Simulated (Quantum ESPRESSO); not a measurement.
## Single-point calculation of Ge (part 1 of 2)

- system: Ge (Fd-3m, 2 atoms in the cell)
- method: Kohn-Sham DFT of a periodic cell, vdW-DF-cx0, SG15 PBE 1.2, no spin polarisation (Quantum ESPRESSO 7.5)

The structure derives from an entry of the Crystallography Open Database. The volume is scaled by 1.02.

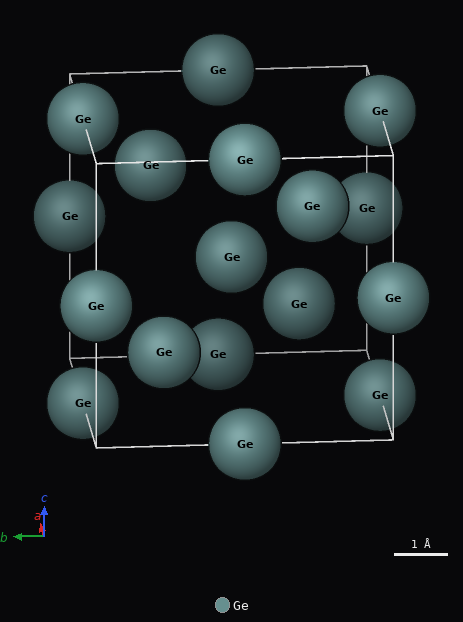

The input geometry (spheres-only view of the cell 4 times as large as that of the calculation, set on its symmetry axes, seen at an oblique angle).

Input file
```
&CONTROL
  calculation = 'scf'
  prefix = 'pwscf'
  outdir = './tmp'
  pseudo_dir = './pseudo'
  tprnfor = .true.
  tstress = .true.
  disk_io = 'nowf'
/
&SYSTEM
  ibrav = 0
  nat = 2
  ntyp = 1
  ecutwfc = 70
  nbnd = 20
  input_dft = 'vdw-df-cx0'
  occupations = 'smearing'
  smearing = 'fd'
  degauss = 0.00367493
  nqx1 = 2
  nqx2 = 2
  nqx3 = 2
  ecutfock = 140
/
&ELECTRONS
  conv_thr = 1d-07
  electron_maxstep = 120
  mixing_beta = 0.5
  adaptive_thr = .true.
/
ATOMIC_SPECIES
Ge    72.6300 Ge_ONCV_PBE-1.2.upf
CELL_PARAMETERS angstrom
   0.0000000000    2.8476450493    2.8476450493
   2.8476450493    0.0000000000    2.8476450493
   2.8476450493    2.8476450493    0.0000000000
ATOMIC_POSITIONS crystal
Ge     0.7500000000    0.7500000000    0.7500000000
Ge     0.5000000000    0.5000000000    0.5000000000
K_POINTS automatic
4 4 4 0 0 0
```

Hardware: 2 threads of Arm Neoverse V1, 24 GiB of memory available, shared host.

Run as:
```bash
OMP_NUM_THREADS=1 mpirun -n 2 pw.x -in pw.in > pw.out
```

Log
```
This program is part of the open-source Quantum ESPRESSO suite
     for quantum simulation of materials; please cite
         "P. Giannozzi et al., J. Phys.:Condens. Matter 21 395502 (2009);
         "P. Giannozzi et al., J. Phys.:Condens. Matter 29 465901 (2017);
         "P. Giannozzi et al., J. Chem. Phys. 152 154105 (2020);
          URL
     in publications or presentations arising from this work. More details at

     IMPORTANT: XC functional enforced from input :
     Exchange-correlation= VDW-DF-CX0
                           (   6   4  29   0   1   0   0)
     EXX-fraction              =        0.25
     Any further DFT definition will be discarded
     Please, verify this is what you really want

     Message from routine setup:
     using ibrav=0 with symmetry is DISCOURAGED, use correct ibrav instead

     Subspace diagonalization in iterative solution of the eigenvalue problem:
     a serial algorithm will be used

     EXX: q-point mesh:     2    2    2
     EXX: setup a grid of 40 q-points centered on each k-point
     (k+q)-points:
   0.0000000   0.0000000   0.0000000         1    1
  -0.3535534  -0.3535534   0.3535534         3    1
  -0.3535534   0.3535534  -0.3535534         3    4
  -0.7071068   0.0000000   0.0000000         7    1
   0.3535534  -0.3535534  -0.3535534         3    3
   0.0000000  -0.7071068   0.0000000         7    5
   0.0000000   0.0000000  -0.7071068         7    9
   0.3535534   0.3535534   0.3535534         3    2
   0.1767767   0.1767767  -0.1767767         2    1
  -0.1767767  -0.1767767   0.1767767         2   -1
  -0.1767767   0.5303301  -0.5303301         5    4
   0.1767767  -0.5303301   0.5303301         5   -4
   0.5303301  -0.1767767  -0.5303301         5   -8
  -0.5303301   0.1767767   0.5303301         5    8
  -0.5303301  -0.5303301  -0.1767767         5   11
   0.5303301   0.5303301   0.1767767         5  -11
   0.3535534   0.0000000   0.0000000         4    1
   0.0000000  -0.3535534   0.3535534         6    1
   0.0000000   0.3535534  -0.3535534         6   -1
  -0.3535534   0.0000000   0.0000000         4   -1
   0.0000000   0.3535534   0.3535534         6    2
   0.3535534  -0.7071068  -0.0000000         8    5
  -0.3535534   0.7071068   0.0000000         8   -5
   0.0000000  -0.3535534  -0.3535534         6   -2
  -0.1767767  -0.5303301   0.5303301         5    1
   0.1767767  -0.1767767   0.1767767         2    4
   0.1767767   0.5303301  -0.5303301         5   -1
  -0.1767767   0.1767767  -0.1767767         2   -4
  -0.5303301  -0.1767767  -0.5303301         5    5
   0.5303301  -0.5303301  -0.1767767         5  -10
   0.5303301   0.1767767   0.5303301         5   -5
  -0.5303301   0.5303301   0.1767767         5   10
  -0.7071068   0.3535534  -0.0000000         8    1
   0.3535534   0.0000000   0.3535534         6   -5
  -0.3535534   0.0000000   0.3535534         6   -6
   0.0000000   0.3535534   0.0000000         4    5
  -0.3535534   0.0000000  -0.3535534         6    5
   0.7071068  -0.3535534   0.0000000         8   -1
   0.0000000  -0.3535534   0.0000000         4   -5
   0.3535534   0.0000000  -0.3535534         6    6

     --------------------
     sticks:   dense  smooth     PW     G-vecs:    dense   smooth      PW
     Min         561     561    156                12346    12346    1917
     Max         562     562    157                12347    12347    1922
     Sum        1123    1123    313                24693    24693    3839

     Using Slab Decomposition

     bravais-lattice index     =            0
     lattice parameter (alat)  =       7.6103  a.u.
     unit-cell volume          =     311.6622 (a.u.)^3
     number of atoms/cell      =            2
     number of atomic types    =            1
     number of electrons       =        28.00
     number of Kohn-Sham states=           20
     kinetic-energy cutoff     =      70.0000  Ry
     charge density cutoff     =     280.0000  Ry
     cutoff for Fock operator  =     140.0000  Ry
     scf convergence threshold =      1.0E-07
     mixing beta               =       0.5000
     number of iterations used =            8  plain     mixing
     Exchange-correlation= VDW-DF-CX0
                           (   6   4  29   0   1   0   0)
     EXX-fraction              =        0.25

     celldm(1)=   7.610264  celldm(2)=   0.000000  celldm(3)=   0.000000
     celldm(4)=   0.000000  celldm(5)=   0.000000  celldm(6)=   0.000000

     crystal axes: (cart. coord. in units of alat)
               a(1) = (   0.000000   0.707107   0.707107 )
               a(2) = (   0.707107   0.000000   0.707107 )
               a(3) = (   0.707107   0.707107   0.000000 )

     reciprocal axes: (cart. coord. in units 2 pi/alat)
               b(1) = ( -0.707107  0.707107  0.707107 )
               b(2) = (  0.707107 -0.707107  0.707107 )
               b(3) = (  0.707107  0.707107 -0.707107 )

     PseudoPot. # 1 for Ge read from file:
     Ge_ONCV_PBE-1.2.upf
     Pseudo is Norm-conserving, Zval = 14.0
     Generated using ONCVPSP code by D. R. Hamann
     Using radial grid of  602 points,  6 beta functions with:
                l(1) =   0
                l(2) =   0
                l(3) =   1
                l(4) =   1
                l(5) =   2
                l(6) =   2

     atomic species   valence    mass     pseudopotential
     Ge               14.00    72.63000     Ge( 1.00)

     48 Sym. Ops., with inversion, found (24 have fractional translation)

   Cartesian axes

     site n.     atom                  positions (alat units)
         1        Ge     tau(   1) = (   1.0606602   1.0606602   1.0606602  )
         2        Ge     tau(   2) = (   0.7071068   0.7071068   0.7071068  )

     number of k points=     8  Fermi-Dirac smearing, width (Ry)=  0.0037
                       cart. coord. in units 2pi/alat
        k(    1) = (   0.0000000   0.0000000   0.0000000), wk =   0.0312500
        k(    2) = (   0.1767767   0.1767767  -0.1767767), wk =   0.2500000
        k(    3) = (  -0.3535534  -0.3535534   0.3535534), wk =   0.1250000
        k(    4) = (   0.3535534   0.0000000   0.0000000), wk =   0.1875000
        k(    5) = (  -0.1767767  -0.5303301   0.5303301), wk =   0.7500000
        k(    6) = (   0.0000000  -0.3535534   0.3535534), wk =   0.3750000
        k(    7) = (  -0.7071068   0.0000000   0.0000000), wk =   0.0937500
        k(    8) = (  -0.7071068   0.3535534   0.0000000), wk =   0.1875000

     Dense  grid:    24693 G-vectors     FFT dimensions: (  48,  48,  48)

     EXX: ACE will be initialized later

     Initial potential from superposition of free atoms

     starting charge      27.8924, renormalised to      28.0000

     %%%%%%%%%%%%%%%%%%%%%%%%%%%%%%%%%%%%%%%%%%%%%%%%%%%%%%%%%%%%%%%%%%%%%%%%
     %                                                                      %
     % You are using vdW-DF, which was implemented by the Thonhauser group. %
     % Please cite the following two papers that made this development      %
     % possible and the two reviews that describe the various versions:     %
     %                                                                      %
     %   T. Thonhauser et al., PRL 115, 136402 (2015).                      %
     %   T. Thonhauser et al., PRB 76, 125112 (2007).                       %
     %   K. Berland et al., Rep. Prog. Phys. 78, 066501 (2015).             %
     %   D.C. Langreth et al., J. Phys.: Condens. Matter 21, 084203 (2009). %
     %                                                                      %
     % If you are calculating stress with vdW-DF, please also cite:         %
     %                                                                      %
     %   R. Sabatini et al., J. Phys.: Condens. Matter 24, 424209 (2012).   %
     %                                                                      %
     %%%%%%%%%%%%%%%%%%%%%%%%%%%%%%%%%%%%%%%%%%%%%%%%%%%%%%%%%%%%%%%%%%%%%%%%

     %%%%%%%%%%%%%%%%%%%%%%%%%%%%%%%%%%%%%%%%%%%%%%%%%%%%%%%%%%%%%%%%%%%%%%%%
     %                                                                      %
     %  vdW-DF NEWS:                                                        %
     %                                                                      %
     %  * vdW-DF3 is now available. DOI: 10.1021/acs.jctc.0c00471           %
     %    use with input_dft = 'vdW-DF3-opt1' or 'vdW-DF3-opt2'             %
     %                                                                      %
     %  * Unscreened and range-separated hybrid vdW-DF-cx functionals       %
     %    DOI: 10.1063/1.4986522 and 10.1088/1361-648X/ac2ad2               %
     %    use with input_dft = 'vdW-DF-cx0'    and 'vdW-DF-ahcx'            %
     %  * Unscreened and range-separated hybrid vdW-DF2-b86r functionals    %
     %    DOI: 10.1063/1.4986522 and DOI: 10.1103/PhysRevX.12.041003        %
     %    use with input_dft = 'vdW-DF2-br0' and 'vdW-DF2-ahbr'             %
     %                                                                      %
     %%%%%%%%%%%%%%%%%%%%%%%%%%%%%%%%%%%%%%%%%%%%%%%%%%%%%%%%%%%%%%%%%%%%%%%%

     Starting wfcs are random

     Self-consistent Calculation

     iteration #  1     ecut=    70.00 Ry     beta= 0.50
     Davidson diagonalization with overlap
     ethr =  1.00E-02,  avg # of iterations =  9.0

     Threshold (ethr) on eigenvalues was too large:
     Diagonalizing with lowered threshold

     Davidson diagonalization with overlap
     ethr =  1.94E-04,  avg # of iterations =  4.6

     total energy              =    -283.00054929 Ry
     estimated scf accuracy    <       0.03983422 Ry

     iteration #  2     ecut=    70.00 Ry     beta= 0.50
     Davidson diagonalization with overlap
     ethr =  1.42E-04,  avg # of iterations =  1.6

     total energy              =    -283.00177358 Ry
     estimated scf accuracy    <       0.00709994 Ry

     iteration #  3     ecut=    70.00 Ry     beta= 0.50
     Davidson diagonalization with overlap
     ethr =  2.54E-05,  avg # of iterations =  2.5

     End of self-consistent calculation

          k = 0.0000 0.0000 0.0000 (  3119 PWs)   bands (ev):

   -13.9934 -13.9934 -13.9933 -13.9500 -13.9499 -13.7536 -13.7536 -13.7536
   -13.7351 -13.7351  -1.9390  10.5769  10.6837  10.6838  10.6838  13.2112
    13.2114  13.2117  17.0576  20.0459

          k = 0.1768 0.1768-0.1768 (  3071 PWs)   bands (ev):

   -14.0101 -14.0101 -13.9848 -13.9234 -13.9234 -13.7743 -13.7743 -13.7636
   -13.7195 -13.7195  -1.2098   5.9959   9.8185   9.8185  11.2952  14.2743
    14.2751  16.2154  18.6641  18.9378

          k =-0.3536-0.3536 0.3536 (  3100 PWs)   bands (ev):

   -14.0167 -14.0167 -13.9757 -13.9101 -13.9101 -13.7812 -13.7812 -13.7741
   -13.7145 -13.7145   0.1086   3.1723   9.3052   9.3052  10.8107  14.3920
    14.3921  17.7818  21.1302  21.5534

          k = 0.3536 0.0000 0.0000 (  3066 PWs)   bands (ev):

   -14.0110 -14.0109 -13.9962 -13.9171 -13.8864 -13.8349 -13.7652 -13.7264
   -13.7263 -13.7255  -0.9460   5.9764   8.6867   8.6867  11.6956  13.3726
    16.4371  16.4378  17.6764  20.7525

          k =-0.1768-0.5303 0.5303 (  3090 PWs)   bands (ev):

   -14.0366 -14.0226 -13.9543 -13.8841 -13.8680 -13.8509 -13.8013 -13.7743
   -13.7069 -13.6928   0.5149   3.3620   7.0261   8.3276  12.0803  14.8375
    16.0618  16.8202  20.5591  21.9730

          k = 0.0000-0.3536 0.3536 (  3082 PWs)   bands (ev):

   -14.0322 -14.0244 -13.9504 -13.9078 -13.8821 -13.8134 -13.8001 -13.7815
   -13.7025 -13.7002  -0.0881   4.2032   6.8923   9.2073  12.6010  15.4181
    15.7275  15.9220  18.2891  20.0419

          k =-0.7071 0.0000 0.0000 (  3058 PWs)   bands (ev):

   -14.0261 -14.0260 -13.9392 -13.9392 -13.8399 -13.8399 -13.7879 -13.7878
   -13.7015 -13.7014   1.8788   1.8788   7.6680   7.6680  11.4336  11.4336
    20.0407  20.0409  22.1232  22.1246

          k =-0.7071 0.3536 0.0000 (  3112 PWs)   bands (ev):

   -14.0387 -14.0387 -13.8994 -13.8993 -13.8483 -13.8483 -13.8188 -13.8188
   -13.6893 -13.6893   1.9722   1.9722   6.8556   6.8556  14.9300  14.9303
    15.3617  15.3618  21.5501  21.5535

     the Fermi energy is    10.6975 ev

!    total energy              =    -283.00236316 Ry
     estimated scf accuracy    <       0.00016065 Ry
     smearing contrib. (-TS)   =      -0.00041171 Ry
     internal energy E=F+TS    =    -283.00195145 Ry

     convergence has been achieved in   3 iterations

     Using ACE for calculation of exact exchange

     EXX grid:     8657 G-vectors     FFT dimensions: (  32,  32,  32)
     ACE projected onto    20 (nbndproj) and applied to    20 (nbnd) bands

     EXX: now go back to refine exchange calculation

     Self-consistent Calculation

     iteration #  1     ecut=    70.00 Ry     beta= 0.50
     Davidson diagonalization with overlap
     ethr =  2.54E-05,  avg # of iterations =  3.5

     total energy              =    -281.78422854 Ry
     estimated scf accuracy    <       0.00133539 Ry

     iteration #  2     ecut=    70.00 Ry     beta= 0.50
     Davidson diagonalization with overlap
     ethr =  4.77E-06,  avg # of iterations =  2.1

     End of self-consistent calculation

          k = 0.0000 0.0000 0.0000 (  3119 PWs)   bands (ev):

   -15.5198 -15.5198 -15.5197 -15.4691 -15.4689 -15.2150 -15.2150 -15.2150
   -15.1707 -15.1705  -4.1985   9.9323   9.9325   9.9328  10.0197  13.7989
    13.7989  13.7990  17.9386  21.2482
```

The vdW-DF-cx0 single point behind this (2 atoms in its input) needed 80 s of wall time on 2 MPI ranks of Arm Neoverse V1. The machine was shared with other jobs, which can slow a run.
